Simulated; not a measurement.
**Magnetic state of YMn2Si2 from several starts**

A self-consistent run ends on one state, which hangs on the start. Several orders of YMn2Si2 are therefore started and their energies compared.

Main program and level: unnamed code; r²SCAN; plane-wave spin-polarised DFT, collinear, default PAW files, self-consistent single point.

The database entry behind the starting cell has ideal inner coordinates that were not refined, so it need not match the best structure at ambient conditions.

In doubt: warnings of the run leave room for a lower electronic state (step 3), so energies may not be the lowest and differences between runs may mislead.

## (1) The structure

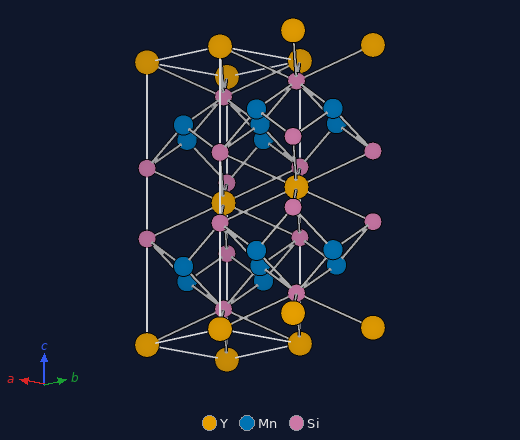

The starting structure, seen from a free direction (yttrium orange, manganese blue, silicon pink). 1×2×1 cells are drawn. This picture shows the conventional cell, with its axes. Some periodic images of atoms are drawn too.

## (2) Start 1: ferro ++

The density is converged from the given moments; the state reached depends on that start.

All moments start parallel, the simplest order.

input.yaml reads:

```yaml
crystal:
  lattice:
    - [-1.962, 1.962, 5.2285]
    - [1.962, -1.962, 5.2285]
    - [1.962, 1.962, -5.2285]
  atoms:
    - { symbol: "Y", position: [0.0, 0.0, 0.0] }
    - { symbol: Mn, position: [0.75, 0.25, 0.5], spin: 3.5 }
    - { symbol: Mn, position: [0.25, 0.75, 0.5], spin: 3.5 }
    - { symbol: Si, position: [0.375, 0.375, 0.0] }
    - { symbol: Si, position: [0.625, 0.625, 0.0] }
magnetization:
  spin_polarized: true
kpoints:
  mp_grid: { grid: [14, 14, 14] }
hamiltonian:
  xc: r2scan
scf:
  occupations: { method: fermi_dirac, width: 0.05 }
checkpoint:
  write: ground.run
  compress: false
  write_wavefunctions: false
  write_every: 100000
```

The run is started by

```console
> dft run input.yaml --threads 4 --pin off --max-ram 8192MiB --backend cpu --events-out ev --progress --plain --runs-dir out
```

Numbers of over 12 decimals in the logs are rounded to 6 here.

Output:

```text
basis.fft_grid_basis auto: the FFT boxes are laid along the combinations [[1, 0, 1], [0, 1, 1], [0, 0, 1]] of the cell's own vectors, 3.924, 3.924 and 5.919 Å long. The dense box has 30×30×45 points. Along the cell's own vectors, as sized, it would have 45×45×45, 2.25 times as many. Of the 16 symmetry operations that the crystal satisfies within crystal.symmetry.tolerance (time reversal apart; of a slab, those that k [...]
Engine: dft, aarch64-unknown-linux-gnu
Pseudopotentials: kind: paw
Pseudopotential: Y, paw, valence charge 11, recommended cutoff 500 eV (meta_gga), Y.paw
Pseudopotential: Mn, paw, valence charge 15, recommended cutoff 500 eV (meta_gga), Mn.paw
Pseudopotential: Si, paw, valence charge 4, recommended cutoff 500 eV (meta_gga), Si.paw
Functional definition: r2SCAN
  parameter k0 = 0.174
  parameter k1 = 0.065
  parameter a1 = 4.9479
  exchange = r2scan_x(k0 = k0, k1 = k1, a1 = a1)
  correlation = r2scan_c
Crystal: 5 atoms, lattice volume = 80.507 Å³
Basis set: ecut = 500 eV, 2019 PW (Γ), FFT grids on a1+a3, a2+a3, a3, exchange–correlation on 120×120×180 points (64 copies of the dense FFT grid, shifted against one another)
Bands: 34, of which v1, the nominal top of the filled ones, is band 25 counted from 1 (24 counted from 0)
Symmetry: 16 space group operations
Space group: I4/mmm (ITA 139), of the structure as read, at distance tolerance 4.3e-5 Å
Magnetic group: BNS 139.531 (UNI 1191), of the structure as read, at distance tolerance 4.3e-5 Å
k-points: 244 of 2744
Non-local potential: Y, projectors of the file, l = 0: 3, l = 1: 2, l = 2: 2, l = 3: 1
Non-local potential: Mn, projectors of the file, l = 0: 3, l = 1: 2, l = 2: 3, l = 3: 1
Non-local potential: Si, projectors of the file, l = 0: 2, l = 1: 2, l = 2: 2
PAW form: soft (Blöchl's): semilocal exchange-correlation on the pseudo side does not see the compensation charge
PAW frozen core: Y, regenerated for the run's functional (the file was generated under x = pbe(κ = 0.804, μ = 0.219515), c = pbe(β = 0.066725))
PAW frozen core: Mn, regenerated for the run's functional (the file was generated under x = pbe(κ = 0.804, μ = 0.219515), c = pbe(β = 0.066725))
PAW frozen core: Si, regenerated for the run's functional (the file was generated under x = pbe(κ = 0.804, μ = 0.219515), c = pbe(β = 0.066725))
PAW one-centre angular grid: Y, 590 points (default); XC on 160 Gauss nodes
PAW one-centre angular grid: Mn, 590 points (default); XC on 160 Gauss nodes
PAW one-centre angular grid: Si, 302 points (default); XC on 160 Gauss nodes
Initial density: superposition of atomic densities (chi_scale 0.1, normalization cell, long waves kept (reshape's long-wave potential 0.00 eV rms))
Starting moments: Σ|m| = 7 μB on 2 of 5 sites
Initial wavefunctions: pseudopotential atomic-orbital guess
Functional: x = r2scan, c = r2scan; τ floored in thin density (d = 2e-4 eV/Å³)
SCF iter   1: F=—  HF=-12948.793927 eV  |F-HF|=—  |Δ(HF+E_count)|=         —  Δρ=6.31e-2 (↑6.31e-2 ↓2.80e-2)  dr2=5.31e0  dr2_τ=1.96e-2  dr2_m=4.16e-1  M=5.645 μB ∫|m|=6.396 μB  β_m=1.00  ethr=3.10e-3  ⟨swp⟩=5.9  Hψ=66665  notcnv=0  defer=1
Mixer restart at iter 1: flushing history
preconditioner: auto → Kerker (q_TF=auto, 2.512 Å⁻¹)  [metal: Δε(μ)=0.001 eV  Ē_g=7.196 eV  σ=0.050 eV  W_gap=0.01  n_scr=24 (ndim 8)  ℏωp=20.7 eV  f_vac=0.000  D(μ)=4.74/eV (n_scr^D=36)]
spin=Collinear: Kerker preconditioning applied to the charge; magnetization (m = ρ↑ − ρ↓) channel mixes plain (no charge-response kernel on spin).
SCF iter   2: F=—  HF=-12947.247623 eV  |F-HF|=—  |Δ(HF+E_count)|=    1.55e0  Δρ=2.04e-2 (↑1.22e-2 ↓2.04e-2)  dr2=5.67e-1  dr2_τ=9.03e-3  dr2_m=7.99e-2  M=5.624 μB ∫|m|=6.689 μB  β_m=1.00  ethr=3.10e-3  ⟨swp⟩=3.0  Hψ=36416  notcnv=0  defer=1288  κ⁻¹=1.0e0(r=1)
SCF iter   3: F=—  HF=-12947.635320 eV  |F-HF|=—  |Δ(HF+E_count)|=   3.88e-1  Δρ=1.02e-2 (↑1.02e-2 ↓1.01e-2)  dr2=4.62e-1  dr2_τ=1.20e-3  dr2_m=7.27e-4  M=5.565 μB ∫|m|=6.728 μB  β_m=1.00  ethr=1.16e-3  ⟨swp⟩=2.0  Hψ=21521  notcnv=0  defer=1284  κ⁻¹=5.5e-2(r=2)
SCF iter   4: F=—  HF=-12948.020665 eV  |F-HF|=—  |Δ(HF+E_count)|=   3.85e-1  Δρ=9.16e-3 (↑8.35e-3 ↓9.16e-3)  dr2=4.30e-1  dr2_τ=8.41e-4  dr2_m=5.06e-4  M=5.493 μB ∫|m|=6.673 μB  β_m=1.00  ethr=9.42e-4  ⟨swp⟩=2.0  Hψ=20114  notcnv=0  defer=1286  κ⁻¹=1.1e-3(r=3)
SCF iter   5: F=—  HF=-12948.774543 eV  |F-HF|=—  |Δ(HF+E_count)|=   7.54e-1  Δρ=4.55e-3 (↑4.49e-3 ↓4.55e-3)  dr2=1.87e-1  dr2_τ=5.41e-4  dr2_m=2.19e-3  M=5.094 μB ∫|m|=6.345 μB  β_m=1.00  ethr=8.77e-4  ⟨swp⟩=3.5  Hψ=30268  notcnv=0  defer=1296  κ⁻¹=1.1e-4(r=4)
SCF iter   6: F=—  HF=-12948.850466 eV  |F-HF|=—  |Δ(HF+E_count)|=         —  Δρ=1.07e-2 (↑1.07e-2 ↓6.64e-3)  dr2=2.36e-2  dr2_τ=8.45e-4  dr2_m=5.07e-2  M=4.366 μB ∫|m|=5.695 μB  β_m=1.00  ethr=3.82e-4  ⟨swp⟩=3.4  Hψ=34085  notcnv=0  defer=1122
Mixer restart at iter 6: flushing history
SCF iter   7: F=—  HF=-12948.845265 eV  |F-HF|=—  |Δ(HF+E_count)|=   5.20e-3  Δρ=5.53e-3 (↑5.53e-3 ↓2.05e-3)  dr2=2.00e-2  dr2_τ=2.58e-4  dr2_m=5.70e-3  M=4.302 μB ∫|m|=5.582 μB  β_m=1.00  ethr=4.81e-5  ⟨swp⟩=2.2  Hψ=25657  notcnv=0  defer=1122  κ⁻¹=1.0e0(r=1)
SCF iter   8: F=—  HF=-12948.874179 eV  |F-HF|=—  |Δ(HF+E_count)|=   2.89e-2  Δρ=2.74e-3 (↑2.74e-3 ↓1.63e-3)  dr2=1.01e-2  dr2_τ=1.37e-4  dr2_m=3.16e-4  M=4.266 μB ∫|m|=5.504 μB  β_m=1.00  ethr=4.08e-5  ⟨swp⟩=2.2  Hψ=25269  notcnv=0  defer=1125  κ⁻¹=5.3e-2(r=2)
[...]
SCF iter  10: F=—  HF=-12948.916113 eV  |F-HF|=—  |Δ(HF+E_count)|=   1.18e-3  Δρ=3.97e-4 (↑3.55e-4 ↓3.97e-4)  dr2=2.07e-4  dr2_τ=4.34e-6  dr2_m=1.61e-6  M=4.239 μB ∫|m|=5.433 μB  β_m=1.00  ethr=1.11e-6  ⟨swp⟩=2.0  Hψ=32018  notcnv=0  defer=1087  κ⁻¹=2.6e-3(r=4)
SCF iter  11: F=—  HF=-12948.916226 eV  |F-HF|=—  |Δ(HF+E_count)|=   1.13e-4  Δρ=3.18e-4 (↑2.19e-4 ↓3.18e-4)  dr2=1.46e-4  dr2_τ=2.22e-6  dr2_m=4.68e-6  M=4.238 μB ∫|m|=5.433 μB  β_m=1.00  ethr=4.22e-7  ⟨swp⟩=2.0  Hψ=22106  notcnv=0  defer=1087  κ⁻¹=2.4e-4(r=5)
SCF iter  12: F=—  HF=-12948.916349 eV  |F-HF|=—  |Δ(HF+E_count)|=   1.24e-4  Δρ=1.59e-4 (↑1.59e-4 ↓1.26e-4)  dr2=9.18e-5  dr2_τ=2.58e-7  dr2_m=3.43e-7  M=4.232 μB ∫|m|=5.422 μB  β_m=1.00  ethr=2.97e-7  ⟨swp⟩=2.0  Hψ=27954  notcnv=0  defer=1089  κ⁻¹=2.2e-5(r=6)
SCF iter  13: F=—  HF=-12948.916348 eV  |F-HF|=—  |Δ(HF+E_count)|=   1.26e-6  Δρ=8.42e-5 (↑8.42e-5 ↓5.12e-5)  dr2=9.43e-6  dr2_τ=7.07e-8  dr2_m=1.74e-6  M=4.231 μB ∫|m|=5.420 μB  β_m=1.00  ethr=1.87e-7  ⟨swp⟩=2.0  Hψ=22174  notcnv=0  defer=1089  κ⁻¹=1.1e-5(r=7)
SCF iter  14: F=—  HF=-12948.916350 eV  |F-HF|=—  |Δ(HF+E_count)|=   2.25e-6  Δρ=4.40e-5 (↑2.57e-5 ↓4.40e-5)  dr2=2.53e-6  dr2_τ=1.46e-8  dr2_m=1.40e-7  M=4.232 μB ∫|m|=5.423 μB  β_m=1.00  ethr=1.93e-8  ⟨swp⟩=2.0  Hψ=23151  notcnv=0  defer=1088  κ⁻¹=3.0e-6(r=8)
SCF iter  15: F=—  HF=-12948.916356 eV  |F-HF|=—  |Δ(HF+E_count)|=   6.13e-6  Δρ=2.93e-5 (↑2.07e-5 ↓2.93e-5)  dr2=1.23e-6  dr2_τ=6.82e-9  dr2_m=6.94e-8  M=4.232 μB ∫|m|=5.423 μB  β_m=1.00  ethr=5.17e-9  ⟨swp⟩=2.0  Hψ=28583  notcnv=0  defer=1088  κ⁻¹=3.6e-6(r=8)
SCF iter  16: F=—  HF=-12948.916366 eV  |F-HF|=—  |Δ(HF+E_count)|=   1.01e-5  Δρ=1.20e-5 (↑1.20e-5 ↓9.61e-6)  dr2=3.20e-7  dr2_τ=2.37e-9  dr2_m=1.49e-8  M=4.233 μB ∫|m|=5.425 μB  β_m=1.00  ethr=2.52e-9  ⟨swp⟩=2.1  Hψ=28913  notcnv=0  defer=1088  κ⁻¹=1.5e-6(r=8)
SCF iter  17: F=—  HF=-12948.916366 eV  |F-HF|=—  |Δ(HF+E_count)|=   5.19e-7  Δρ=5.95e-6 (↑5.95e-6 ↓5.89e-6)  dr2=5.45e-8  dr2_τ=1.29e-9  dr2_m=1.38e-9  M=4.233 μB ∫|m|=5.425 μB  β_m=1.00  ethr=6.52e-10  ⟨swp⟩=2.0  Hψ=26201  notcnv=0  defer=1088  κ⁻¹=1.0e-5(r=8)
SCF iter  18: F=—  HF=-12948.916366 eV  |F-HF|=—  |Δ(HF+E_count)|=   4.10e-8  Δρ=2.81e-6 (↑2.81e-6 ↓2.53e-6)  dr2=1.08e-8  dr2_τ=1.58e-10  dr2_m=8.17e-10  M=4.233 μB ∫|m|=5.425 μB  β_m=1.00  ethr=1.11e-10  ⟨swp⟩=2.0  Hψ=28769  notcnv=0  defer=1088  κ⁻¹=2.6e-5(r=8)
SCF iter  19: F=-12948.916366 eV  HF=-12948.916366 eV  |F-HF|=1.85e-8  |Δ(HF+E_count)|=   5.01e-8  Δρ=4.44e-6 (↑1.12e-6 ↓4.44e-6)  dr2=3.04e-8  dr2_τ=1.47e-10  dr2_m=2.98e-9  M=4.233 μB ∫|m|=5.425 μB  ethr=2.20e-11  ⟨swp⟩=1.9  Hψ=48056  notcnv=0
SCF 1 converged in 19 iterations: F = -12948.916366 eV  dr2 = 3.04e-8
  greatest PAW one-centre occupation: 1.001 electrons in one spin orbital (limit 2), on the Mn atom at site 2 (counted from 0), in its partial waves of l = 1
this state was not tested for a lower state beside it, because the mixer in use, unlike msr1, does not test its closes by its own steps (another_mixer; see scf.mixing.algorithm and scf.lower_state_search)
SCF converged after 19 iterations
Magnetization: 4.2332 μB (26.6166 up, 22.3834 down)
Absolute magnetization: 5.4260 μB (∫|ρ↑−ρ↓|, with the PAW one-centre terms)
Spin contamination: 0.3862 ħ² per cell (⟨S²⟩ above its minimum at these occupations)
Per-site moments (μB) at R_I (Å): [(-0.095233, 1.265203), (2.253538, 0.972487), (2.253538, 0.972487), (-0.102040, 0.972487), (-0.102040, 0.972487)]
Free energy (F): -12948.916366 eV
Harris-Foulkes:  -12948.916366 eV  (|F-HF|=1.85e-8)
Internal energy: -12948.894805 eV  (E = F + TS)
E sigma→0 (E₀):  -12948.905585 eV
Entropy (-TS):   -0.021561 eV (-4.312 meV/atom)
Fermi energy:    12.793975 eV
--- Per-component energies (eV) ---
  E_band       = -610.212090
  E_kinetic    = 1002.597257
  E_local      = -5622.484984  (includes V_loc(G=0)·N_el)
  E_nonlocal   = 583.505917
  E_hartree    = 2360.879491
  E_xc         = -495.105537
  E_vxc        = -651.553245  (∫ρ·V_xc dr)
  E_paw        = -6500.459575  (= ΣΔE_a)
  E_vpaw       = -682.589663  (= ΣTr[D̂ρ^β])
  E_aug_tail   = 0.000004  (compensation charges beyond the density's cutoff)
  E_vtau       = 38.568720  (kinetic-family band-sum trace: ∫τ·v_τ [+ j·A + Jᵃ·Aᵃ] dr)
  E_ewald      = -4276.954472
  E_core_change = -0.872906  (= ΣΔE_core)
  E_smearing   = -0.021561  (= −TS)
  E_closure    = 0.000000  (closes the sum)
  Σ components = -12948.916366   (vs F -12948.916366, Δ=0.00e0)
```

Wall time 92 s (4 threads of Arm Neoverse V1, shared host); peak memory 1.3 GiB; 5.9 min of CPU time.

Site moment by atom:

| atom | site moment (μB) |
| --- | --- |
| Y1 | -0.10 |
| Mn2 | 2.25 |
| Mn3 | 2.25 |
| Si4 | -0.10 |
| Si5 | -0.10 |

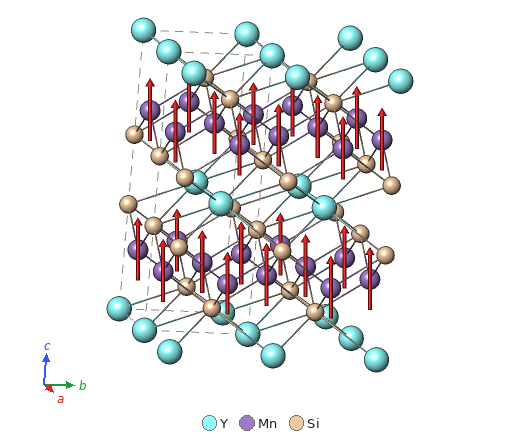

Site moment as arrows, the longest 2.25 μB. Up and down stand for the sign. Arrows give size and sign along the axis of quantisation, drawn up and down the page. 2×2×1 conventional cells are drawn. Some periodic images of atoms are drawn too.

The run ends ferromagnetic, with moments up to 2.25 μB.

## (3) Run 2 (antiferro +−)

Opposed moments come next; the k mesh has the same density, so that energies compare.

input.yaml, the sections that differ from step 2:

```yaml
crystal:
  lattice:
    - [-1.962, 1.962, 5.2285]
    - [1.962, -1.962, 5.2285]
    - [1.962, 1.962, -5.2285]
  atoms:
    - { symbol: "Y", position: [0.0, 0.0, 0.0] }
    - { symbol: Mn, position: [0.75, 0.25, 0.5], spin: 3.5 }
    - { symbol: Mn, position: [0.25, 0.75, 0.5], spin: -3.5 }
    - { symbol: Si, position: [0.375, 0.375, 0.0] }
    - { symbol: Si, position: [0.625, 0.625, 0.0] }
output:
  write_density: true
  write_potential: true
  elf: true
  volumetric_format: npy
# magnetization, kpoints, hamiltonian, scf, checkpoint: as in step 2
```

Output:

```text
[...]
Crystal: 5 atoms, lattice volume = 80.507 Å³
Basis set: ecut = 500 eV, 2019 PW (Γ), exchange–correlation on 180×180×180 points (64 copies of the dense FFT grid, shifted against one another)
Bands: 34, of which v1, the nominal top of the filled ones, is band 25 counted from 1 (24 counted from 0)
Symmetry: 8 space group operations
[...]
k-points: 244 of 2744 (time reversal used)
[...]
Starting moments: Σ|m| = 7 μB on 2 of 5 sites
Starting magnetic order: antiferromagnet; an inversion exchanges its spin sublattices: spin-degenerate at every k-point
[...]
SCF iter   1: F=—  HF=-12949.129417 eV  |F-HF|=—  |Δ(HF+E_count)|=         —  Δρ=4.52e-2 (↑4.52e-2 ↓4.52e-2)  dr2=5.39e0  dr2_τ=1.54e-2  dr2_m=1.66e-1  M=-0.000 μB ∫|m|=6.795 μB  β_m=0.30  ethr=3.10e-3  ⟨swp⟩=5.7  Hψ=67238  notcnv=0  defer=26
[...]
SCF iter  17: F=-12948.788943 eV  HF=-12948.788943 eV  |F-HF|=1.76e-8  |Δ(HF+E_count)|=   1.69e-8  Δρ=3.74e-6 (↑3.74e-6 ↓3.74e-6)  dr2=4.50e-8  dr2_τ=1.83e-10  dr2_m=8.43e-10  M=0.000 μB ∫|m|=6.934 μB  ethr=1.62e-11  ⟨swp⟩=7.9  Hψ=60020  notcnv=0
SCF 1 converged in 17 iterations: F = -12948.788943 eV  dr2 = 4.50e-8
[...]
WARN: an SCF from ferromagnetic starting moments (0.00, -3.50, -3.50, 0.00, 0.00 Bohr magnetons, atom by atom) was not made, by what the run has read of turns of its moments that order reads lower: the deck asks for what bars it, or types moments that do (magnetization.spin_polarized, in the input reference, names some of the keys), or the run goes by scf.lower_state_search: light, the default, which as a rule tries one only behind a close that has lost an order of both signs, or on which an open d or half-filled 4f shell of a PAW file has lost a moment that was set nearer to Hund's than to what is left; [rest of the remark cut]
[...]
SCF converged after 17 iterations
Magnetization: 0.0000 μB (24.5000 up, 24.5000 down)
Absolute magnetization: 6.9354 μB (∫|ρ↑−ρ↓|, with the PAW one-centre terms)
[...]
Per-site moments (μB) at R_I (Å): [(2.252138545769792e-8, 1.265203), (2.885033, 0.972487), (-2.885032, 0.972487), (1.2700292886073864e-8, 0.972487), (1.2700292770269437e-8, 0.972487)]
Free energy (F): -12948.788943 eV
[...]
Internal energy: -12948.751516 eV  (E = F + TS)
E sigma→0 (E₀):  -12948.770230 eV
Entropy (-TS):   -0.037427 eV (-7.485 meV/atom)
Fermi energy:    13.176588 eV
[...]
--- Band table (eV; the first three rows and the last of 488) ---
  k-point 0 ↑: bands = [... 21 lower, 11.2692, 12.5240, 12.9786, 12.9786, 13.6587, 13.7075, 14.6018, 16.0124, ... 5 higher]
  k-point 1 ↑: bands = [... 21 lower, 11.2907, 12.2847, 12.7917, 13.1590, 13.6660, 13.7565, 14.6244, 15.2864, ... 5 higher]
  k-point 2 ↑: bands = [... 21 lower, 11.2912, 11.9144, 12.3829, 13.3413, 13.6815, 13.7231, 14.6964, 14.7976, ... 5 higher]
  k-point 243 ↓: bands = [... 21 lower, 11.3642, 12.3111, 13.4056, 13.4056, 13.4126, 14.6704, 14.7186, 16.0153, ... 5 higher]
```

It took 2.8 min on 4 threads; peak memory 1.7 GiB.

Site moment by atom:

| atom | site moment (μB) |
| --- | --- |
| Y1 | 0.00 |
| Mn2 | 2.89 |
| Mn3 | -2.89 |
| Si4 | 0.00 |
| Si5 | 0.00 |

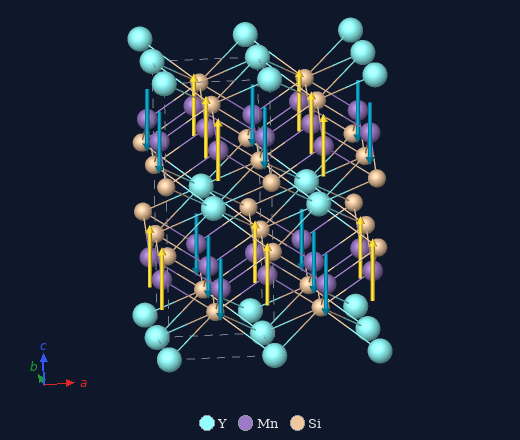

Site moment as arrows, the longest 2.89 μB. Up and down stand for the sign. Arrows give size and sign along the axis of quantisation, drawn up and down the page. The two directions have two colours. 2×2×1 conventional cells are drawn. Some periodic images of atoms are drawn too.

The run ends antiferromagnetic, with moments up to 2.89 μB, 25.5 meV an atom above the first run in free energy.

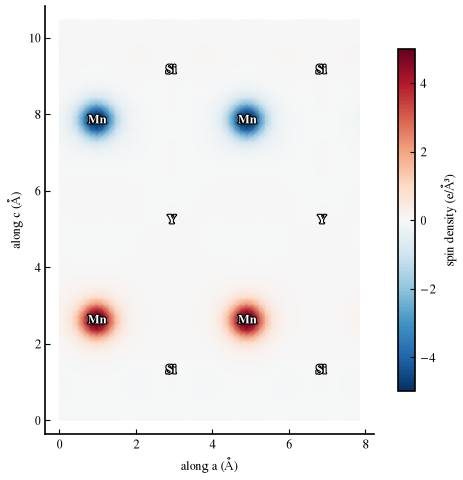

Spin density in the ac plane of the conventional cell at fractional y = 0.000, with atoms of Y and Mn and Si within 0.2 Å of it. The map starts off the cell's origin, so that atoms lie inside it.

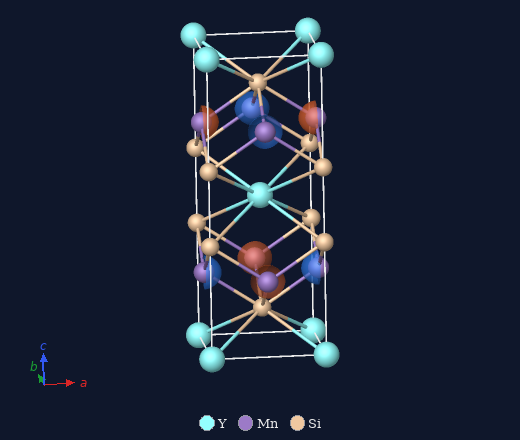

Surfaces of spin density = ±0.97 e/Å³, which hold about 50 % of the integral of its size. The two colours are the two signs.

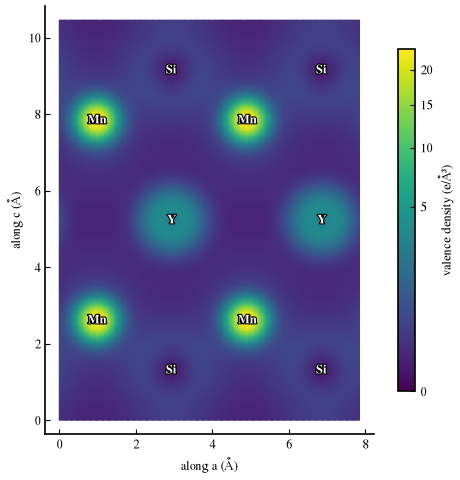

Valence density in the ac plane of the conventional cell at fractional y = 0.000, with atoms of Y and Mn and Si within 0.2 Å of it. It is the smooth field of the valence electrons, not physical close to the nuclei. The map starts off the cell's origin, so that atoms lie inside it. The colour scale is stretched toward low values.

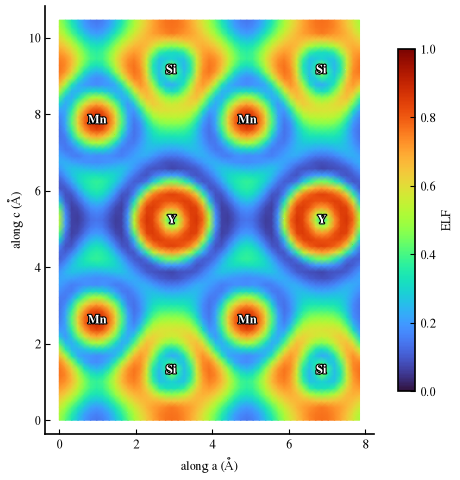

ELF in the ac plane of the conventional cell at fractional y = 0.000, with atoms of Y and Mn and Si within 0.2 Å of it. It is the smooth field of the valence electrons, not physical close to the nuclei. The map starts off the cell's origin, so that atoms lie inside it.

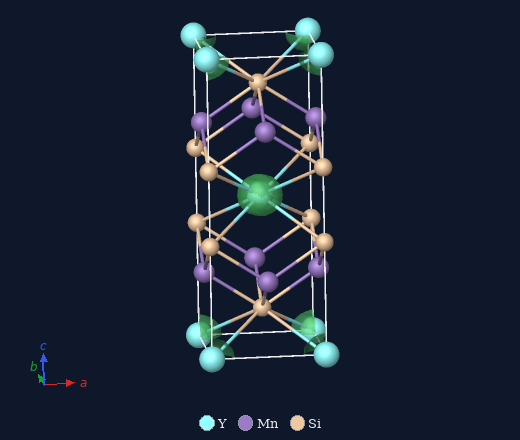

Surface of ELF = 0.81.

[end of part 1 of 2]

[Logs and program files are shortened in this print: banners, set-up blocks, solver, clock and traceback lines can be left out without a mark of their own.]

[Logs are printed without paths, hosts, clocks, repeated set-up lines and the standing remarks that a program may print on its own settings, such as how far it seeks lower states.]

[Hosts, paths, dates, database ids (printed as entryN), source tags and the programs' standing remarks are cut or masked in the printed files.]

[Where a cell is said to come from a database of computed structures, the database is the Materials Project.]
